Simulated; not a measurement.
# Surface bands of Ta(110), 13 layers

Which states of Ta(110), 13 layers live at the surface?

Calculated with an electronic-structure code; plane-wave DFT, PBE, built-in PAW, in the first sound run; inputs show where later runs differ.

The experiments to compare with:

“Anisotropic work function of elemental crystals” (2019, arxiv:1902.07811) quotes from earlier work for Ta (clean (110) face, a compiled value): work function (clean (110) face, a compiled value) 4.74 eV.

## 1. Set-up

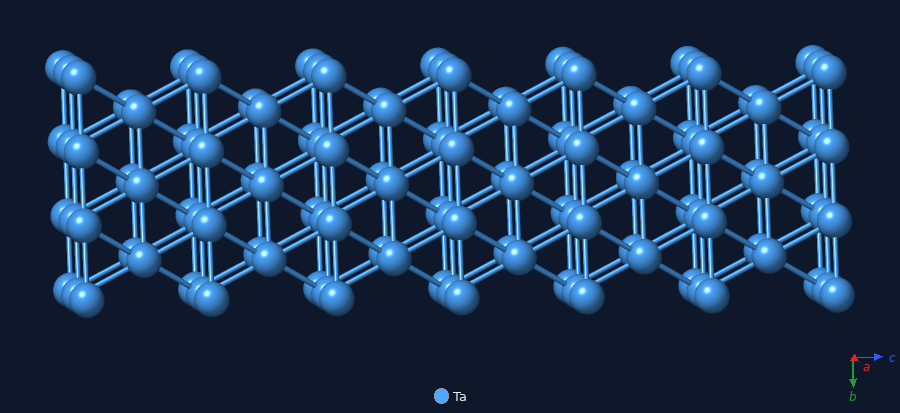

The cell as given, from the side, with the c axis across the page (tantalum blue). 2×3×1 cells are drawn. Some periodic images of atoms are drawn too.

The cell holds 13 atoms: 13 Ta. Its edges and angles: a = 2.867 Å, b = 2.867 Å, c = 46.086 Å, α = 90.0°, β = 90.0°, γ = 70.5°. Vacuum lies along c.

Coordinates:

```cif
data_structure
_symmetry_space_group_name_H-M 'P 1'
_symmetry_Int_Tables_number 1
_cell_length_a 2.8665
_cell_length_b 2.8665
_cell_length_c 46.0863
_cell_angle_alpha 90.000
_cell_angle_beta 90.000
_cell_angle_gamma 70.529
_cell_volume 357.04
loop_
_atom_site_label
_atom_site_type_symbol
_atom_site_fract_x
_atom_site_fract_y
_atom_site_fract_z
_atom_site_occupancy
Ta1 Ta 0.00000 0.00000 0.19529 1
Ta2 Ta 0.50000 0.50000 0.24607 1
Ta3 Ta 0.00000 0.00000 0.29686 1
Ta4 Ta 0.50000 0.50000 0.34764 1
Ta5 Ta 0.00000 0.00000 0.39843 1
Ta6 Ta 0.50000 0.50000 0.44921 1
Ta7 Ta 0.00000 0.00000 0.50000 1
Ta8 Ta 0.50000 0.50000 0.55079 1
Ta9 Ta 0.00000 0.00000 0.60157 1
Ta10 Ta 0.50000 0.50000 0.65236 1
Ta11 Ta 0.00000 0.00000 0.70314 1
Ta12 Ta 0.50000 0.50000 0.75393 1
Ta13 Ta 0.00000 0.00000 0.80471 1
```

## 2. Relaxation

The structure is relaxed first, because levels and dipoles at a surface follow the positions of the outer atoms.

input.yaml reads:

```yaml
crystal:
  lattice:
    - [2.3405234457, -1.655, 0.0]
    - [2.3405234457, 1.655, 0.0]
    - [0.0, 0.0, 46.0862813487]
  atoms:
    - { symbol: Ta, position: [0.0, 0.0, 0.1952858798] }
    - { symbol: Ta, position: [0.5, 0.5, 0.2460715665] }
    - { symbol: Ta, position: [0.0, 0.0, 0.2968572532] }
    - { symbol: Ta, position: [0.5, 0.5, 0.3476429399] }
    - { symbol: Ta, position: [0.0, 0.0, 0.3984286266] }
    - { symbol: Ta, position: [0.5, 0.5, 0.4492143133] }
    - { symbol: Ta, position: [0.0, 0.0, 0.5] }
    - { symbol: Ta, position: [0.5, 0.5, 0.5507856867] }
    - { symbol: Ta, position: [0.0, 0.0, 0.6015713734] }
    - { symbol: Ta, position: [0.5, 0.5, 0.6523570601] }
    - { symbol: Ta, position: [0.0, 0.0, 0.7031427468] }
    - { symbol: Ta, position: [0.5, 0.5, 0.7539284335] }
    - { symbol: Ta, position: [0.0, 0.0, 0.8047141202] }
kpoints:
  mp_grid: { grid: [14, 14, 1] }
hamiltonian:
  xc: pbe
scf:
  occupations: { method: fermi_dirac, width: 0.1 }
  convergence: { dr2_threshold: 1.0e-08 }
efield:
  axis: 3
  dipole_correction: true
  ramp_position: 0.97
  ramp_width: 0.06
relax:
  f_tol: 0.01
  max_steps: 60
  constraints: [{ sites: [3, 4, 5, 6, 7, 8, 9] }]
output:
  write_potential: true
  write_density: true
  volumetric_format: npy
```

The run is started by

```
> dft run input.yaml --threads 4 --pin off --max-ram 12288MiB --backend cpu --events-out ev --progress --plain --runs-dir out
```

Numbers of over 12 decimals in the logs are rounded to 6 here.

Log:

```text
Engine: dft, aarch64-unknown-linux-gnu
Pseudopotentials: kind: paw
Pseudopotential: Ta, paw, valence charge 13, recommended cutoff 420 eV (normal), Ta.paw
Functional definition: PBE
  parameter kappa = 0.804
  parameter beta = 0.066725
  exchange = pbe_x(kappa = kappa, mu = beta*pi^2/3)
  correlation = pbe_c(beta = beta)
Crystal: 13 atoms, lattice volume = 357.037 Å³
Basis set: ecut = 420 eV, 7001 PW (Γ), exchange–correlation on 40×40×640 points (8 copies of the dense FFT grid, shifted against one another)
Bands: 102, of which v1, the nominal top of the filled ones, is band 85 counted from 1 (84 counted from 0)
Symmetry: 4 space group operations
k-points: 57 of 196
Non-local potential: Ta, projectors of the file, l = 0: 3, l = 1: 2, l = 2: 2, l = 3: 1
PAW form: soft (Blöchl's): semilocal exchange-correlation on the pseudo side does not see the compensation charge
PAW one-centre angular grid: Ta, 590 points (default); XC on 64 Gauss nodes
Initial density: superposition of atomic densities (neutral atoms: chi_scale 0, normalization atom), corrected by the library's trained network
Initial wavefunctions: pseudopotential atomic-orbital guess
Functional: x = pbe(κ = 0.804, μ = 0.219515), c = pbe(β = 0.066725)
SCF iter   1: F=—  HF=-129117.554965 eV  |F-HF|=—  |Δ(HF+E_count)|=         —  Δρ=1.26e-2  dr2=8.47e1  ethr=1.77e-3  p=0.000 e·Å  D=1.74e-13 V/Å  ΔV_dip=-0.00 eV  dr2_dipole=6.58e-6  V_vac-E_F(+/−)=5.27/5.27 eV  ⟨swp⟩=8.0  Hψ=26158  notcnv=0  defer=23
efield: sawtooth ramp at fractional position 0.9700 (set: `efield.ramp_position`, or a place that a band, a saddle search or an elastic batch's reference lends), width 0.0600; the density the first Hamiltonian is built on has a dipole p = 0.000 e·Å; the dipole correction subtracts the counter field D = 1.74e-13 V/Å, which shifts the + side's vacuum level by -0.00 eV against the − side's; the planar-averaged density in the ramp window peaks in size at 2.3e-5 e/Å³
preconditioner: auto → LDOS  [metal: Δε(μ)=0.004 eV  Ē_g=4.081 eV  σ=0.100 eV  W_gap=0.01  n_scr=70 (ndim 8)  ℏωp=15.8 eV  f_vac=0.308  D(μ)=16.82/eV (n_scr^D=176)  β→1.0]
SCF iter   2: F=—  HF=-129117.225560 eV  |F-HF|=—  |Δ(HF+E_count)|=   3.29e-1  Δρ=2.04e-3  dr2=6.11e-1  ethr=1.77e-3  p=-0.000 e·Å  D=-1.56e-5 V/Å  ΔV_dip=0.00 eV  dr2_dipole=8.57e-6  V_vac-E_F(+/−)=4.84/4.84 eV  ⟨swp⟩=2.7  Hψ=7001  notcnv=0  defer=35
SCF iter   3: F=—  HF=-129117.224240 eV  |F-HF|=—  |Δ(HF+E_count)|=   1.32e-3  Δρ=4.95e-4  dr2=1.43e-2  ethr=3.61e-4  p=-0.000 e·Å  D=-3.53e-6 V/Å  ΔV_dip=0.00 eV  dr2_dipole=6.11e-8  V_vac-E_F(+/−)=4.80/4.80 eV  ⟨swp⟩=1.8  Hψ=5887  notcnv=0  defer=52
SCF iter   4: F=—  HF=-129117.223906 eV  |F-HF|=—  |Δ(HF+E_count)|=   3.34e-4  Δρ=1.36e-4  dr2=2.10e-4  ethr=8.46e-6  p=-0.000 e·Å  D=-1.62e-6 V/Å  ΔV_dip=0.00 eV  dr2_dipole=1.56e-8  V_vac-E_F(+/−)=4.78/4.78 eV  ⟨swp⟩=2.1  Hψ=7443  notcnv=0  defer=52
SCF iter   5: F=—  HF=-129117.223936 eV  |F-HF|=—  |Δ(HF+E_count)|=   3.05e-5  Δρ=4.01e-5  dr2=5.09e-5  ethr=1.24e-7  p=-0.000 e·Å  D=-7.84e-7 V/Å  ΔV_dip=0.00 eV  dr2_dipole=9.34e-10  V_vac-E_F(+/−)=4.78/4.78 eV  ⟨swp⟩=3.0  Hψ=10609  notcnv=0  defer=52
SCF iter   6: F=—  HF=-129117.223894 eV  |F-HF|=—  |Δ(HF+E_count)|=   4.18e-5  Δρ=1.52e-5  dr2=2.47e-6  ethr=3.01e-8  p=-0.000 e·Å  D=-3.92e-7 V/Å  ΔV_dip=0.00 eV  dr2_dipole=2.34e-11  V_vac-E_F(+/−)=4.78/4.78 eV  ⟨swp⟩=1.8  Hψ=6625  notcnv=0  defer=52
SCF iter   7: F=—  HF=-129117.223635 eV  |F-HF|=—  |Δ(HF+E_count)|=   2.59e-4  Δρ=3.97e-6  dr2=4.33e-7  ethr=1.46e-9  p=-0.000 e·Å  D=-1.56e-7 V/Å  ΔV_dip=0.00 eV  dr2_dipole=7.34e-11  V_vac-E_F(+/−)=4.79/4.79 eV  ⟨swp⟩=2.5  Hψ=9864  notcnv=0  defer=52
SCF iter   8: F=—  HF=-129117.223635 eV  |F-HF|=—  |Δ(HF+E_count)|=   7.71e-8  Δρ=1.32e-6  dr2=2.43e-8  ethr=2.56e-10  p=-0.000 e·Å  D=-7.27e-8 V/Å  ΔV_dip=0.00 eV  dr2_dipole=2.16e-13  V_vac-E_F(+/−)=4.79/4.79 eV  ⟨swp⟩=1.8  Hψ=6718  notcnv=0  defer=52
SCF iter   9: F=-129117.223635 eV  HF=-129117.223635 eV  |F-HF|=3.35e-10  |Δ(HF+E_count)|=   6.50e-9  Δρ=4.30e-7  dr2=2.28e-9  ethr=5.92e-12  p=-0.000 e·Å  D=-2.26e-8 V/Å  ΔV_dip=0.00 eV  dr2_dipole=3.02e-12  V_vac-E_F(+/−)=4.79/4.79 eV  ⟨swp⟩=10.9  Hψ=42642  notcnv=0
SCF 1 converged in 9 iterations: F = -129117.223635 eV  dr2 = 2.28e-9
  greatest PAW one-centre occupation: 0.999 electrons in one spin orbital (limit 2), on the Ta atom at site 3 (counted from 0), in its partial waves of l = 0
relax step   1: F+E_penalty+E_count = -129117.22363550 eV  Δ(F+E_penalty+E_count) = +0.000e0 eV  max|allowed force component| = 4.291e-1 eV/Å  Δτ_max = 0.0000 Å  (9 SCF iters, accepted)
Initial density: handed on by an earlier stage of this run
Initial wavefunctions: those handed on with the density
iter 1 solved again at ethr=2.89e-3 eV; its pass at ethr=3.10e-3 eV (dr2=4.89e0 eV) is discarded
SCF iter   1: F=—  HF=-129117.357897 eV  |F-HF|=—  |Δ(HF+E_count)|=         —  Δρ=1.09e-2  dr2=6.58e0  ethr=2.89e-3  p=-0.000 e·Å  D=-2.26e-8 V/Å  ΔV_dip=0.00 eV  dr2_dipole=7.59e-12  V_vac-E_F(+/−)=4.79/4.79 eV  ⟨swp⟩=1.2  Hψ=19950  notcnv=0  defer=61
efield: sawtooth ramp at fractional position 0.9700 (set: `efield.ramp_position`, or a place that a band, a saddle search or an elastic batch's reference lends), width 0.0600; the density the first Hamiltonian is built on has a dipole p = -0.000 e·Å; the dipole correction subtracts the counter field D = -2.26e-8 V/Å, which shifts the + side's vacuum level by +0.00 eV against the − side's; the planar-averaged density in the ramp window peaks in size at 1.2e-5 e/Å³
preconditioner: auto → LDOS  [metal: Δε(μ)=0.003 eV  Ē_g=4.105 eV  σ=0.100 eV  W_gap=0.01  n_scr=70 (ndim 8)  ℏωp=15.8 eV  f_vac=0.314  D(μ)=16.40/eV (n_scr^D=172)  β→1.0]
SCF iter   2: F=—  HF=-129117.189372 eV  |F-HF|=—  |Δ(HF+E_count)|=   1.69e-1  Δρ=6.09e-3  dr2=6.39e-1  ethr=2.89e-3  p=0.000 e·Å  D=1.77e-7 V/Å  ΔV_dip=-0.00 eV  dr2_dipole=6.18e-10  V_vac-E_F(+/−)=4.50/4.50 eV  ⟨swp⟩=3.6  Hψ=10001  notcnv=0  defer=68
SCF iter   3: F=—  HF=-129117.130448 eV  |F-HF|=—  |Δ(HF+E_count)|=   5.89e-2  Δρ=2.15e-3  dr2=8.87e-2  ethr=3.78e-4  p=0.000 e·Å  D=3.82e-7 V/Å  ΔV_dip=-0.00 eV  dr2_dipole=5.61e-10  V_vac-E_F(+/−)=4.66/4.66 eV  ⟨swp⟩=3.1  Hψ=11910  notcnv=0  defer=87
SCF iter   4: F=—  HF=-129117.119351 eV  |F-HF|=—  |Δ(HF+E_count)|=   1.11e-2  Δρ=4.68e-4  dr2=3.83e-3  ethr=5.25e-5  p=0.000 e·Å  D=4.94e-7 V/Å  ΔV_dip=-0.00 eV  dr2_dipole=2.09e-11  V_vac-E_F(+/−)=4.63/4.63 eV  ⟨swp⟩=2.1  Hψ=8007  notcnv=0  defer=87
[...]
SCF 3 converged in 10 iterations: F = -129117.262120 eV  dr2 = 7.45e-10
  greatest PAW one-centre occupation: 1.000 electrons in one spin orbital (limit 2), on the Ta atom at site 12 (counted from 0), in its partial waves of l = 0
relax step   3: F+E_penalty+E_count = -129117.26212002 eV  Δ(F+E_penalty+E_count) = -3.848e-2 eV  max|allowed force component| = 5.085e-2 eV/Å  Δτ_max = 0.0583 Å  (10 SCF iters, accepted)
[...]
relax step   4: F+E_penalty+E_count = -129117.26243955 eV  Δ(F+E_penalty+E_count) = -3.195e-4 eV  max|allowed force component| = 1.708e-2 eV/Å  Δτ_max = 0.0074 Å  (7 SCF iters, accepted)
SCF iter   1: F=—  HF=-129117.262799 eV  |F-HF|=—  |Δ(HF+E_count)|=         —  Δρ=1.12e-4  dr2=4.28e-4  ethr=1.23e-6  p=0.000 e·Å  D=1.20e-9 V/Å  ΔV_dip=-0.00 eV  dr2_dipole=1.96e-11  V_vac-E_F(+/−)=4.74/4.74 eV  ⟨swp⟩=2.1  Hψ=8211  notcnv=0  defer=89
efield: sawtooth ramp at fractional position 0.9700 (set: `efield.ramp_position`, or a place that a band, a saddle search or an elastic batch's reference lends), width 0.0600; the density the first Hamiltonian is built on has a dipole p = 0.000 e·Å; the dipole correction subtracts the counter field D = 1.20e-9 V/Å, which shifts the + side's vacuum level by -0.00 eV against the − side's; the planar-averaged density in the ramp window peaks in size at 2.9e-6 e/Å³
preconditioner: auto → LDOS  [metal: Δε(μ)=0.001 eV  Ē_g=4.060 eV  σ=0.100 eV  W_gap=0.00  n_scr=70 (ndim 8)  ℏωp=15.8 eV  f_vac=0.309  D(μ)=16.32/eV (n_scr^D=172)  β→1.0]
SCF iter   2: F=—  HF=-129117.262783 eV  |F-HF|=—  |Δ(HF+E_count)|=   1.59e-5  Δρ=7.56e-5  dr2=7.15e-5  ethr=2.53e-7  p=0.000 e·Å  D=3.80e-9 V/Å  ΔV_dip=-0.00 eV  dr2_dipole=4.81e-12  V_vac-E_F(+/−)=4.74/4.74 eV  ⟨swp⟩=2.0  Hψ=8685  notcnv=0  defer=89
SCF iter   3: F=—  HF=-129117.262739 eV  |F-HF|=—  |Δ(HF+E_count)|=   4.41e-5  Δρ=2.17e-5  dr2=7.33e-6  ethr=4.23e-8  p=-0.000 e·Å  D=-1.96e-9 V/Å  ΔV_dip=0.00 eV  dr2_dipole=9.93e-13  V_vac-E_F(+/−)=4.74/4.74 eV  ⟨swp⟩=2.0  Hψ=9933  notcnv=0  defer=89
SCF iter   4: F=—  HF=-129117.262477 eV  |F-HF|=—  |Δ(HF+E_count)|=   2.62e-4  Δρ=5.14e-6  dr2=2.25e-7  ethr=4.34e-9  p=-0.000 e·Å  D=-7.25e-9 V/Å  ΔV_dip=0.00 eV  dr2_dipole=8.68e-12  V_vac-E_F(+/−)=4.74/4.74 eV  ⟨swp⟩=2.3  Hψ=8707  notcnv=0  defer=89
SCF iter   5: F=—  HF=-129117.262477 eV  |F-HF|=—  |Δ(HF+E_count)|=   9.57e-8  Δρ=1.51e-6  dr2=2.86e-8  ethr=1.33e-10  p=-0.000 e·Å  D=-3.19e-9 V/Å  ΔV_dip=0.00 eV  dr2_dipole=7.40e-13  V_vac-E_F(+/−)=4.74/4.74 eV  ⟨swp⟩=2.1  Hψ=8906  notcnv=0  defer=89
SCF iter   6: F=-129117.262477 eV  HF=-129117.262477 eV  |F-HF|=6.69e-10  |Δ(HF+E_count)|=   6.94e-9  Δρ=4.75e-7  dr2=2.85e-9  ethr=5.92e-12  p=-0.000 e·Å  D=-3.95e-9 V/Å  ΔV_dip=0.00 eV  dr2_dipole=4.62e-15  V_vac-E_F(+/−)=4.74/4.74 eV  ⟨swp⟩=10.4  Hψ=41336  notcnv=0
SCF 5 converged in 6 iterations: F = -129117.262477 eV  dr2 = 2.85e-9
  greatest PAW one-centre occupation: 0.999 electrons in one spin orbital (limit 2), on the Ta atom at site 12 (counted from 0), in its partial waves of l = 0
relax step   5: F+E_penalty+E_count = -129117.26247684 eV  Δ(F+E_penalty+E_count) = -3.729e-5 eV  max|allowed force component| = 1.192e-3 eV/Å  Δτ_max = 0.0013 Å  (6 SCF iters, accepted)
NSCF: frozen V_eff on 57 k-points
the band table was solved once a step of the walk had ended and its energy, with any forces and stress, was formed, with the checks that follow a solve (28827 applications of the Hamiltonian). They found nothing against the state; the energy, forces and stress were not computed again (output.eigenvalues in the input reference)
WARN: The output density's exchange-correlation potential varies sharply where the density is thin. Do not read a vacuum level from v_tot or v_xc, or from such a field of the output density. On a cell that repeats whose density bears no net charge and no dipole along the vacuum's axis use v_es (v_loc + v_h of the components); under efield.dipole_correction with no amplitude use v_es + v_field, which holds any externa [...]
SCF converged after 6 iterations
Free energy (F): -129117.262477 eV
Harris-Foulkes:  -129117.262477 eV  (|F-HF|=6.69e-10)
Internal energy: -129116.716009 eV  (E = F + TS)
E sigma→0 (E₀):  -129116.989243 eV
Entropy (-TS):   -0.546468 eV (-42.036 meV/atom)
Fermi energy:    10.712006 eV
Dipole field:    D = 0.000000 V/Å  (p = 0.000000 e·Å, saw-weighted, corrected)
Work function:   Φ+ = 4.7374 eV   Φ− = 4.7374 eV
Levels:          The Fermi level and band energies are counted from a zero that moves with the ramp; work functions are not
--- Per-component energies (eV) ---
  E_band       = -2692.568995
  E_kinetic    = 4751.912631
  E_local      = -305435.139779  (includes V_loc(G=0)·N_el)
  E_nonlocal   = 193.262970
  E_hartree    = 150956.672186
  E_xc         = -2836.395037
  E_vxc        = -2647.846255  (∫ρ·V_xc dr)
  E_paw        = -109155.879637  (= ΣΔE_a)
  E_vpaw       = -1468.080269  (= ΣTr[D̂ρ^β])
  E_aug_tail   = 0.001775  (compensation charges beyond the density's cutoff)
  E_efield     = 0.000000  (sawtooth field / dipole correction)
  E_vefield    = 0.000000  (∫n·V_field dr)
  E_ewald      = 132408.848882
  E_smearing   = -0.546468  (= −TS)
  E_closure    = 0.000000  (closes the sum)
  Σ components = -129117.262477   (vs F -129117.262477, Δ=0.00e0)
--- Forces (eV/Å), atoms counted from 1 ---
  atom   1  Ta     0.00000000    -0.00000000    -0.00023933
  atom   2  Ta    -0.00000000     0.00000000     0.00119188
  atom   3  Ta     0.00000000    -0.00000000    -0.00008279
  atom   4  Ta     0.00000000     0.00000000    -0.08193642
  atom   5  Ta     0.00000000     0.00000000    -0.01648179
  atom   6  Ta    -0.00000000     0.00000000     0.00479842
  atom   7  Ta     0.00000000    -0.00000000    -0.00000003
  atom   8  Ta     0.00000000    -0.00000000    -0.00479844
  atom   9  Ta    -0.00000000     0.00000000     0.01648171
  atom  10  Ta    -0.00000000     0.00000000     0.08193581
  atom  11  Ta    -0.00000000    -0.00000000     0.00008170
  atom  12  Ta     0.00000000    -0.00000000    -0.00118974
  atom  13  Ta    -0.00000000    -0.00000000     0.00023900
  max |Σ_I F_I| component: 3.28e-8 eV/Å
--- Band table (eV; the first three rows and the last of 57) ---
  k-point 0: bands = [... 81 lower, 11.1015, 11.1410, 11.1506, 11.2663, 11.3288, 11.3467, 11.3855, 11.4164, ... 13 higher]
  k-point 1: bands = [... 81 lower, 10.9714, 11.0283, 11.0817, 11.1873, 11.2039, 11.3025, 11.3118, 11.4034, ... 13 higher]
  k-point 2: bands = [... 81 lower, 10.6515, 10.8058, 10.8577, 10.8976, 10.9754, 11.0173, 11.1146, 11.1585, ... 13 higher]
  k-point 56: bands = [... 81 lower, 11.3526, 11.8415, 11.9323, 12.4054, 12.4349, 12.6484, 12.6906, 12.8013, ... 13 higher]
--- Relaxed structure (5 steps of the walk, 4 accepted, 0 SCFs on fresh bases) ---
  F+E_penalty+E_count = -129117.26247684 eV   max|allowed force component| = 1.192e-3 eV/Å
  atoms:
    - { symbol: Ta, position: [-6.17886213553167e-19, -6.178862135531708e-19, 0.196416] }
    - { symbol: Ta, position: [0.500000, 0.500000, 0.245348] }
    - { symbol: Ta, position: [2.2531907023218936e-19, 2.2531907023218907e-19, 0.296445] }
    - { symbol: Ta, position: [0.500000, 0.500000, 0.3476429399] }
    - { symbol: Ta, position: [0.0, 0.0, 0.3984286266] }
    - { symbol: Ta, position: [0.500000, 0.500000, 0.449214] }
    - { symbol: Ta, position: [0.0, 0.0, 0.5] }
    - { symbol: Ta, position: [0.500000, 0.500000, 0.5507856867] }
    - { symbol: Ta, position: [0.0, 0.0, 0.601571] }
    - { symbol: Ta, position: [0.500000, 0.500000, 0.652357] }
    - { symbol: Ta, position: [-2.2531766971411944e-19, -2.2531766971411925e-19, 0.703555] }
    - { symbol: Ta, position: [0.500000, 0.500000, 0.754652] }
    - { symbol: Ta, position: [6.178908393985169e-19, 6.178908393985152e-19, 0.803584] }
```

Run time: 5.7 min. Hardware: 4 threads of Arm Neoverse V1, shared host; peak memory 2 GiB; 23 min of CPU time.

Step by step:

```tsv
step	energy less that of the first step (eV)	largest force component (eV/Å)
1	0.0000	0.4291
2	0.1045	1.0136
3	-0.0385	0.0509
4	-0.0388	0.0171
5	-0.0388	0.0012
```

Relaxation step 2 was tried and not accepted.

The run keeps the 4 symmetry operations that it works with, so distortions that break them were not tested.

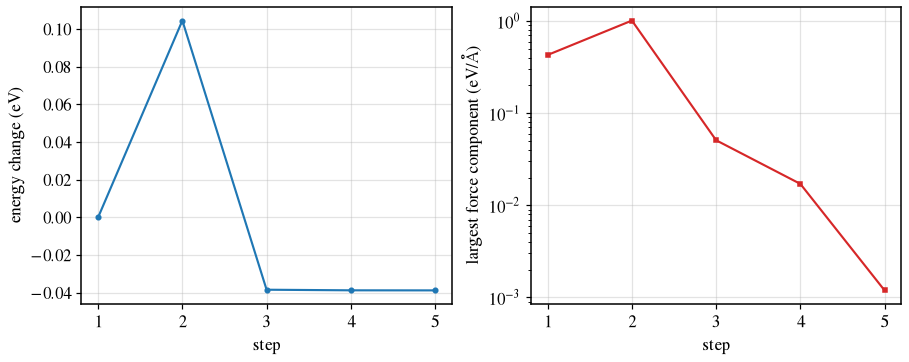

Energy and largest force along the relaxation.

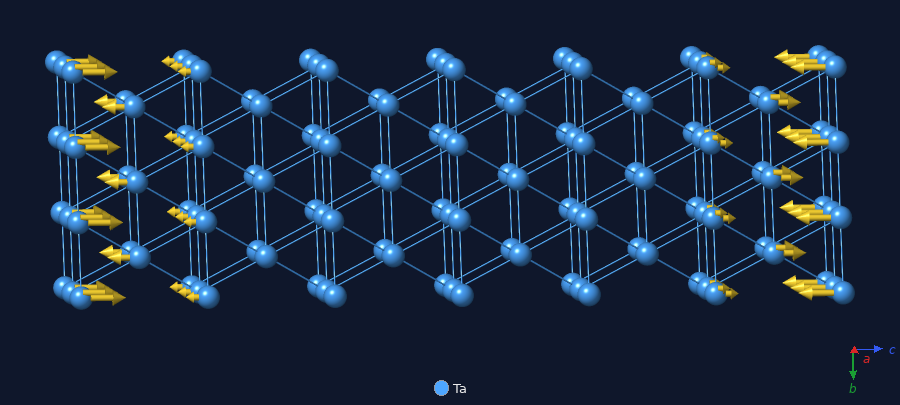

Displacements in the relaxation, exaggerated; the longest in the cell stands for 0.05 Å. 2×3×1 cells are drawn. Some periodic images of atoms are drawn too.

The atoms that moved most (Å):

```tsv
atom	dx	dy	dz	length
Ta13	0.000	0.000	-0.052	0.052
Ta1	0.000	0.000	0.052	0.052
Ta2	0.000	0.000	-0.033	0.033
Ta12	0.000	0.000	0.033	0.033
Ta3	0.000	0.000	-0.019	0.019
Ta11	0.000	0.000	0.019	0.019
```

This step gave:

```yaml
energy_at_zero_smearing: -129116.9892 eV
work_function_upper_face: 4.737 eV
```

The relaxation took 5 steps and lowered the energy by 0.039 eV; the largest force on the free atoms ends at 0.0012 eV/Å.

The work function of the upper face is 4.74 eV.

[end of part 1 of 3]

[Logs are printed without paths, hosts, clocks, repeated set-up lines and the standing remarks that a program may print on its own settings, such as how far it seeks lower states.]

[Hosts, paths, dates, database ids (printed as entryN), source tags and the programs' standing remarks are cut or masked in the printed files.]

[Maps of the electrostatic potential energy from the program leave out the sawtooth potential of an applied field or a dipole correction, so their vacuum need not be flat; planar profiles and work functions include it.]
